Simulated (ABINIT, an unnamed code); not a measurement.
## MgF2 (Sellaite): G0W0 on several meshes in ABINIT

How does the mesh move the gap of MgF2 (Sellaite)?

Method: PBE and many-body steps on it, plane waves, in ABINIT 10.8.3.

### Step 1. The starting structure

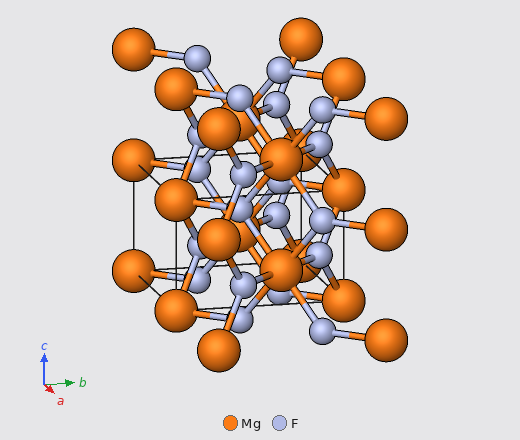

The cell as given, slightly off an axis (magnesium orange, fluorine light blue). 2×1×2 cells are drawn. Some periodic images of atoms are drawn too.

Coordinates:

```cif
data_structure
_symmetry_space_group_name_H-M 'P4_2/mnm'
_symmetry_Int_Tables_number 136
_cell_length_a 4.6250
_cell_length_b 4.6250
_cell_length_c 3.0520
_cell_angle_alpha 90.000
_cell_angle_beta 90.000
_cell_angle_gamma 90.000
_cell_volume 65.28
loop_
_atom_site_label
_atom_site_type_symbol
_atom_site_symmetry_multiplicity
_atom_site_Wyckoff_symbol
_atom_site_fract_x
_atom_site_fract_y
_atom_site_fract_z
_atom_site_occupancy
Mg1 Mg 2 a 0.00000 0.00000 0.00000 1
F1 F 4 f 0.30300 0.30300 0.00000 1
```

The cell and positions come from the Crystallography Open Database and are kept as given unless a step says otherwise.

### Step 2. Empty states on the mesh, 4×4×4 mesh, 226 bands

This step: ABINIT 10.8.3; DFT, PBE, plane waves, norm-conserving pseudopotentials.

The sums over transitions need many empty states on a uniform mesh; this step solves for them.

Input file run.abi:

```
acell 3*1.0 Angstrom
rprim 
  4.625000000000 0.000000000000 0.000000000000
  0.000000000000 4.625000000000 0.000000000000
  0.000000000000 0.000000000000 3.052000000000
ntypat 2
znucl 12 9
natom 6
typat 1 1 2 2 2 2
xred 
  0.000000000000 0.000000000000 0.000000000000
  0.500000000000 0.500000000000 0.500000000000
  0.303000000000 0.303000000000 0.000000000000
  0.197000000000 0.803000000000 0.500000000000
  0.697000000000 0.697000000000 0.000000000000
  0.803000000000 0.197000000000 0.500000000000
pp_dirpath "pseudos"
pseudos "Mg.upf, F.upf"
ecut 38
ngkpt 4 4 4
nshiftk 1
shiftk 0 0 0
kptopt 1
chksymbreak 0
irdden 1
istwfk *1
nband 226
prtvol 0
optdriver 6
gwr_task "HDIAGO"
paral_kgb 0
occopt 1
indata_prefix "in"
outdata_prefix "out"
tmpdata_prefix "tmp"
```

Command:

```console
OMP_NUM_THREADS=1 mpirun -n 4 abinit run.abi > log
```

Numbers of over 12 decimals in the logs are rounded to 6 here.

What it wrote:

```text
.Version 10.8.3 of ABINIT. v10.8.2 released Aug 2026.

 Symmetries : space group P4_2/m n m (#136); Bravais tP (primitive tetrag.)
[... echo of the input left out ...]
== DATASET  1 ==================================================================
-   mpi_nproc: 4, omp_nthreads: 1 (-1 if OMP is not activated)

--- !DatasetInfo
iteration_state: {dtset: 1, }
dimensions: {natom: 6, nkpt: 18, mband: 226, nsppol: 1, nspinor: 1, nspden: 1, mpw: 4960, }
cutoff_energies: {ecut:  38.0, pawecutdg:  -1.0, }
[...]
Direct band gap semiconductor
 Fundamental gap:     7.151 (eV)
   VBM:     0.068 (eV) at k: [ 0.0000E+00,  0.0000E+00,  0.0000E+00]
   CBM:     7.219 (eV) at k: [ 0.0000E+00,  0.0000E+00,  0.0000E+00]
 Direct gap:         7.151 (eV) at k: [ 0.0000E+00,  0.0000E+00,  0.0000E+00]

== END DATASET(S) ==============================================================
================================================================================

 -outvars: echo values of variables after computation  --------
           etotal      0.0000000000E+00
            nband         226
             nkpt          18
          spgroup         136
 [... the other variables as echoed above ...]

 Calculation completed.
```

It took 6.3 min on 4 MPI ranks of Arm Neoverse V1, shared host; peak memory 5.5 GiB.

This step gave:

| Quantity | Value |
| --- | --- |
| gap | 7.151 eV |
| k of the valence top | 0, 0, 0 |
| k of the conduction bottom | 0, 0, 0 |
| least direct gap | 7.151 eV |
| k points computed | 18 |
| lowest point of the top converged band, above the valence top | 113.2804 eV |

On this mesh the gap is 7.151 eV.

The density comes from a self-consistent run that is not shown.

### Step 3. Screening, 4×4×4 mesh, 103 bands, screening to 141.5 eV

The RPA dielectric matrix is built and inverted for each q.

This step: RPA screening on PBE, plane waves, norm-conserving pseudopotentials.

run.abi: that of step 2 with these lines changed.

```diff
@@ -24,10 +24,11 @@
 chksymbreak 0
-irdden 1
 istwfk *1
-nband 226
-prtvol 0
-optdriver 6
-gwr_task "HDIAGO"
-paral_kgb 0
 occopt 1
+irdwfk 1
+optdriver 3
+nband 103
+ecuteps 5.2
+inclvkb 2
+awtr 1
+symchi 1
 indata_prefix "in"
```

What it wrote:

```text
.Version 10.8.3 of ABINIT. v10.8.2 released Aug 2026.

 Symmetries : space group P4_2/m n m (#136); Bravais tP (primitive tetrag.)
[... echo of the input left out ...]
== DATASET  1 ==================================================================
-   mpi_nproc: 4, omp_nthreads: 1 (-1 if OMP is not activated)

--- !DatasetInfo
iteration_state: {dtset: 1, }
dimensions: {natom: 6, nkpt: 18, mband: 103, nsppol: 1, nspinor: 1, nspden: 1, mpw: 4960, }
cutoff_energies: {ecut:  38.0, pawecutdg:  -1.0, }
electrons: {nelect:   4.80000000E+01, charge:   0.00000000E+00, occopt:   1.00000000E+00, tsmear:   1.00000000E-02, }

 SCREENING: Calculation of the susceptibility and dielectric matrices

 Based on a program developped by R.W. Godby, V. Olevano, G. Onida, and L. Reining.
 Incorporated in ABINIT by V. Olevano, G.-M. Rignanese, and M. Torrent.
.Using double precision arithmetic ; gwpc =  8

[... cell and pseudopotentials left out ...]
--------------------------------------------------------------------------------

 ==== K-mesh for the wavefunctions ====
 Number of points in the irreducible wedge :    18
[... list of points left out ...]
 Together with 16 symmetry operations and time-reversal symmetry
 yields    64 points in the full Brillouin Zone.

 ==== Q-mesh for the screening function ====
 Number of points in the irreducible wedge :    18
[... list of points left out ...]
 Together with 16 symmetry operations and time-reversal symmetry
 yields    64 points in the full Brillouin Zone.

 setmesh: FFT mesh size selected  =    36x   36x   24
          total number of points  =        31104

 vcoul_init : cutoff-mode = AUXILIARY_FUNCTION
 q-points for optical limit:   1
     1)      0.000010    0.000020    0.000030

- screening: taking advantage of time-reversal symmetry
- Maximum band index for partially occupied states nbvw = 24
- Remaining bands to be divided among processors   nbcw = 79
- Number of bands treated by each node ~19

 Number of electrons calculated from density =   48.0000; Expected =   48.0000
 average of density, n =  0.108952
 r_s =    1.2988
 omega_plasma =   31.8401 [eV]

 calculating chi0 at frequencies [eV] :
  1    0.000000E+00    0.000000E+00
  2    0.000000E+00    3.184006E+01

--------------------------------------------------------------------------------
  q-point number  1        q = ( 0.000000, 0.000000, 0.000000) [r.l.u.]
--------------------------------------------------------------------------------
[... chi0 elements left out ...]
 For q-point:  0.000010 0.000020 0.000030
  dielectric constant =   1.9413
  dielectric constant without local fields =   2.0348

  Average fulfillment of the sum rule on Im[epsilon] for q-point    1 :     41.63  [%]
[... wings left out ...]
  q-point number  2        q = ( 0.250000, 0.000000, 0.000000) [r.l.u.]
--------------------------------------------------------------------------------
[... chi0 elements left out ...]
  Average fulfillment of the sum rule on Im[epsilon] for q-point    2 :     52.95  [%]

 [... 16 further q-points ...]
```

Elapsed: 3.3 min, on 4 MPI ranks; peak memory 2.1 GiB; 13 min of CPU time.

This step gave:

```
ε∞ with local fields, on this mesh, along the program's q direction : 1.941
the same without local fields                                       : 2.035
plasma frequency                                                    : 31.84 eV
plane waves in the screening matrix                                 : 257
```

Local fields lower ε∞ by 5 %. On a Γ-centred mesh this coarse the value itself is usually too large, while a short band sum pulls it down.

### Step 4. 4×4×4

The self-energy is evaluated for the states that the input lists, and the levels follow from it, in one-shot runs by the linearised quasiparticle equation.

This step: G0W0 on PBE, plane waves, norm-conserving pseudopotentials.

run.abi: that of step 3 with these lines changed.

```diff
@@ -27,8 +27,15 @@
 irdwfk 1
-optdriver 3
+optdriver 4
 nband 103
+gwcalctyp 0
+ecutsigx 38
+symsigma 1
+nkptgw 1
+kptgw 
+  0.0000000000 0.0000000000 0.0000000000
+bdgw 
+  22 27
 ecuteps 5.2
-inclvkb 2
-awtr 1
-symchi 1
+irdscr 1
+ppmodel 1
 indata_prefix "in"
```

What it wrote:

```text
.Version 10.8.3 of ABINIT. v10.8.2 released Aug 2026.

 Symmetries : space group P4_2/m n m (#136); Bravais tP (primitive tetrag.)
[... echo of the input left out ...]
== DATASET  1 ==================================================================
-   mpi_nproc: 4, omp_nthreads: 1 (-1 if OMP is not activated)

--- !DatasetInfo
iteration_state: {dtset: 1, }
dimensions: {natom: 6, nkpt: 18, mband: 103, nsppol: 1, nspinor: 1, nspden: 1, mpw: 4960, }
cutoff_energies: {ecut:  38.0, pawecutdg:  -1.0, }
electrons: {nelect:   4.80000000E+01, charge:   0.00000000E+00, occopt:   1.00000000E+00, tsmear:   1.00000000E-02, }

 SIGMA: Calculation of the GW corrections

 Based on a program developped by R.W. Godby, V. Olevano, G. Onida, and L. Reining.
 Incorporated in ABINIT by V. Olevano, G.-M. Rignanese, and M. Torrent.
.Using double precision arithmetic ; gwpc =  8

[... cell and pseudopotentials left out ...]
--------------------------------------------------------------------------------

 ==== K-mesh for the wavefunctions ====
 Number of points in the irreducible wedge :    18
[... list of points left out ...]
 Together with 16 symmetry operations and time-reversal symmetry
 yields    64 points in the full Brillouin Zone.

 ==== Q-mesh for screening function ====
 Number of points in the irreducible wedge :    18
[... list of points left out ...]
 Together with 16 symmetry operations and time-reversal symmetry
 yields    64 points in the full Brillouin Zone.

 vcoul_init : cutoff-mode = AUXILIARY_FUNCTION
 q-points for optical limit:   1
     1)      0.000010    0.000020    0.000030
 setmesh: FFT mesh size selected  =    50x   50x   36
          total number of points  =        90000

 Number of electrons calculated from density =   48.0000; Expected =   48.0000
 average of density, n =  0.108952
 r_s =    1.2988
 omega_plasma =   31.8401 [eV]

 === KS Band Gaps ===
  >>>> For spin  1
   Minimum direct gap =   7.1515 [eV], located at k-point      :   0.0000  0.0000  0.0000
   Fundamental gap    =   7.1515 [eV], Top of valence bands at :   0.0000  0.0000  0.0000
                                       Bottom of conduction at :   0.0000  0.0000  0.0000
 SIGMA fundamental parameters:
 PLASMON POLE MODEL  1
 number of plane-waves for SigmaX                 4905
 number of plane-waves for SigmaC and W            257
 number of plane-waves for wavefunctions          4905
 number of bands                                   103
 number of independent spin polarizations            1
 number of spinorial components                      1
 number of k-points in IBZ                          18
 number of q-points in IBZ                          18
 number of symmetry operations                      16
 number of k-points in BZ                           64
 number of q-points in BZ                           64
 number of frequencies for dSigma/dE                 9
 frequency step for dSigma/dE [eV]                0.25
 number of omega for Sigma on real axis              0
 max omega for Sigma on real axis  [eV]           0.00
 zcut for avoiding poles [eV]                     0.10

 EPSILON^-1 parameters (SCR file):
 dimension of the eps^-1 matrix on file            257
 dimension of the eps^-1 matrix used               257
 number of plane-waves for wavefunctions          4905
 number of bands                                   103
 number of q-points in IBZ                          18
 number of frequencies                               2
 number of real frequencies                          1
 number of imag frequencies                          1

 matrix elements of self-energy operator (all in [eV])

 Perturbative Calculation

--- !SelfEnergy_ee
iteration_state: {dtset: 1, }
kpoint     : [   0.000,    0.000,    0.000, ]
spin       : 1
KS_gap     :    7.151
QP_gap     :   11.135
Delta_QP_KS:    3.984
data: !SigmaeeData |
     Band     E0 <VxcDFT>   SigX SigC(E0)      Z dSigC/dE  Sig(E)    E-E0       E
       22  -0.260 -23.179 -30.856   4.852   0.836  -0.196 -25.541  -2.361  -2.621
       23  -0.260 -23.179 -30.856   4.852   0.836  -0.196 -25.541  -2.361  -2.621
       24   0.068 -23.230 -31.033   4.954   0.835  -0.198 -25.608  -2.378  -2.310
       25   7.219 -11.043  -6.580  -2.680   0.901  -0.110  -9.438   1.606   8.825
       26  12.373 -10.209  -5.029  -2.981   0.899  -0.112  -8.231   1.978  14.351
       27  12.373 -10.209  -5.029  -2.981   0.899  -0.112  -8.231   1.978  14.351

== END DATASET(S) ==============================================================
================================================================================

 -outvars: echo values of variables after computation  --------
           etotal      0.0000000000E+00
            nband         103
             nkpt          18
          spgroup         136
 [... the other variables as echoed above ...]

 Calculation completed.
```

The job ended after 13 s (4 MPI ranks; peak memory 1.6 GiB).

This step gave:

```yaml
g0w0_gap_on_the_points_computed: 11.13 eV
starting_gap_on_the_mesh: 7.151 eV
k_of_the_valence_top: 0, 0, 0
k_of_the_conduction_bottom: 0, 0, 0
z_at_the_valence_top: 0.835
z_at_the_conduction_bottom: 0.901
least_direct_g0w0_gap_on_the_computed_points: 11.13 eV
```

The gap on the mesh goes from 7.15 eV to 11.13 eV, a correction of +3.98 eV.

### Step 5. Empty states on the mesh, 2×2×4 mesh, 113 bands

This step: DFT, PBE, plane waves, norm-conserving pseudopotentials.

run.abi: that of step 4 with these lines changed.

```diff
@@ -19,3 +19,3 @@
 ecut 38
-ngkpt 4 4 4
+ngkpt 2 2 4
 nshiftk 1
@@ -24,18 +24,10 @@
 chksymbreak 0
+iscf -2
+irdden 1
 istwfk *1
-occopt 1
-irdwfk 1
-optdriver 4
-nband 103
-gwcalctyp 0
-ecutsigx 38
-symsigma 1
-nkptgw 1
-kptgw 
-  0.0000000000 0.0000000000 0.0000000000
-bdgw 
-  22 27
-ecuteps 5.2
-irdscr 1
-ppmodel 1
+nband 113
+nbdbuf 10
+tolwfr 1e-09
+nstep 60
+prtvol 0
 indata_prefix "in"
```

What it wrote:

```text
.Version 10.8.3 of ABINIT. v10.8.2 released Aug 2026.

 Symmetries : space group P4_2/m n m (#136); Bravais tP (primitive tetrag.)
[... echo of the input left out ...]
== DATASET  1 ==================================================================
-   mpi_nproc: 4, omp_nthreads: 1 (-1 if OMP is not activated)

--- !DatasetInfo
iteration_state: {dtset: 1, }
dimensions: {natom: 6, nkpt: 9, mband: 113, nsppol: 1, nspinor: 1, nspden: 1, mpw: 4960, }
cutoff_energies: {ecut:  38.0, pawecutdg:  -1.0, }
[...]
2.33655    2.36487    2.36487    2.38049    2.38049    2.40900    2.42382    2.47704
   2.48201    2.50130    2.51144    2.51144    2.51511    2.55976    2.57964    2.58436
   2.58642
 prteigrs : prtvol=0 or 1, do not print more k-points.

== END DATASET(S) ==============================================================
================================================================================

 -outvars: echo values of variables after computation  --------
            nband         113
             nkpt           9
          spgroup         136
 [... the other variables as echoed above ...]

 Calculation completed.
```

Wall time 41 s (4 MPI ranks); peak memory 0.35 GiB.

This step gave:

- gap: 7.152 eV
- k of the valence top: 0, 0, 0
- k of the conduction bottom: 0, 0, 0
- least direct gap: 7.152 eV
- k points computed: 9
- lowest point of the top converged band, above the valence top: 62.1350 eV

On this mesh the gap is 7.152 eV.

### Step 6. Screening, 2×2×4 mesh, 103 bands, screening to 141.5 eV

This step: RPA screening on PBE, plane waves, norm-conserving pseudopotentials.

run.abi: that of step 5 with these lines changed.

```diff
@@ -24,10 +24,11 @@
 chksymbreak 0
-iscf -2
-irdden 1
 istwfk *1
-nband 113
-nbdbuf 10
-tolwfr 1e-09
-nstep 60
-prtvol 0
+occopt 1
+irdwfk 1
+optdriver 3
+nband 103
+ecuteps 5.2
+inclvkb 2
+awtr 1
+symchi 1
 indata_prefix "in"
```

What it wrote:

```text
.Version 10.8.3 of ABINIT. v10.8.2 released Aug 2026.

 Symmetries : space group P4_2/m n m (#136); Bravais tP (primitive tetrag.)
[... echo of the input left out ...]
== DATASET  1 ==================================================================
-   mpi_nproc: 4, omp_nthreads: 1 (-1 if OMP is not activated)

--- !DatasetInfo
iteration_state: {dtset: 1, }
dimensions: {natom: 6, nkpt: 9, mband: 103, nsppol: 1, nspinor: 1, nspden: 1, mpw: 4960, }
cutoff_energies: {ecut:  38.0, pawecutdg:  -1.0, }
electrons: {nelect:   4.80000000E+01, charge:   0.00000000E+00, occopt:   1.00000000E+00, tsmear:   1.00000000E-02, }

 SCREENING: Calculation of the susceptibility and dielectric matrices

 Based on a program developped by R.W. Godby, V. Olevano, G. Onida, and L. Reining.
 Incorporated in ABINIT by V. Olevano, G.-M. Rignanese, and M. Torrent.
.Using double precision arithmetic ; gwpc =  8

[... cell and pseudopotentials left out ...]
--------------------------------------------------------------------------------

 ==== K-mesh for the wavefunctions ====
 Number of points in the irreducible wedge :     9
[... list of points left out ...]
 Together with 16 symmetry operations and time-reversal symmetry
 yields    16 points in the full Brillouin Zone.

 ==== Q-mesh for the screening function ====
 Number of points in the irreducible wedge :     9
[... list of points left out ...]
 Together with 16 symmetry operations and time-reversal symmetry
 yields    16 points in the full Brillouin Zone.

 setmesh: FFT mesh size selected  =    36x   36x   24
          total number of points  =        31104

 vcoul_init : cutoff-mode = AUXILIARY_FUNCTION
 q-points for optical limit:   1
     1)      0.000010    0.000020    0.000030

- screening: taking advantage of time-reversal symmetry
- Maximum band index for partially occupied states nbvw = 24
- Remaining bands to be divided among processors   nbcw = 79
- Number of bands treated by each node ~19

 Number of electrons calculated from density =   48.0000; Expected =   48.0000
 average of density, n =  0.108952
 r_s =    1.2988
 omega_plasma =   31.8401 [eV]

 calculating chi0 at frequencies [eV] :
  1    0.000000E+00    0.000000E+00
  2    0.000000E+00    3.184006E+01

--------------------------------------------------------------------------------
  q-point number  1        q = ( 0.000000, 0.000000, 0.000000) [r.l.u.]
--------------------------------------------------------------------------------
[... chi0 elements left out ...]
 For q-point:  0.000010 0.000020 0.000030
  dielectric constant =   1.9391
  dielectric constant without local fields =   2.0326

  Average fulfillment of the sum rule on Im[epsilon] for q-point    1 :     41.65  [%]
[... wings left out ...]
  q-point number  2        q = ( 0.500000, 0.000000, 0.000000) [r.l.u.]
--------------------------------------------------------------------------------
[... chi0 elements left out ...]
  Average fulfillment of the sum rule on Im[epsilon] for q-point    2 :     48.80  [%]

 [... 7 further q-points ...]
```

It took 40 s on 4 MPI ranks; peak memory 1.3 GiB.

Numbers from this step:

| Item | Value |
| --- | --- |
| ε∞ with local fields, on this mesh, along the program's q direction | 1.939 |
| the same without local fields | 2.033 |
| plasma frequency | 31.84 eV |
| plane waves in the screening matrix | 257 |

(Part 1 of 2 ends here.)

[Paths, hosts, dates, memory and timing lines, banners, echoed tables and standing remarks are left out of the program output.]

[Logs are printed without paths, hosts, clocks, repeated set-up lines and the standing remarks that a program may print on its own settings, such as how far it seeks lower states.]

[Runs of the session that timed out or met a known fault of the program may be left out.]

[Hosts, paths, dates, database ids (printed as entryN), source tags and the programs' standing remarks are cut or masked in the printed files.]

[G0W0 gaps are taken among the corrected bands and points alone; a level outside them can change the order at an edge.]

[Where the unnamed code stands beside ABINIT at settings called matched, ABINIT's density can come from a denser mesh and the files from another edition; pairs whose starting gaps differed by over 0.03 eV were left out, so agreement reads better than it is.]
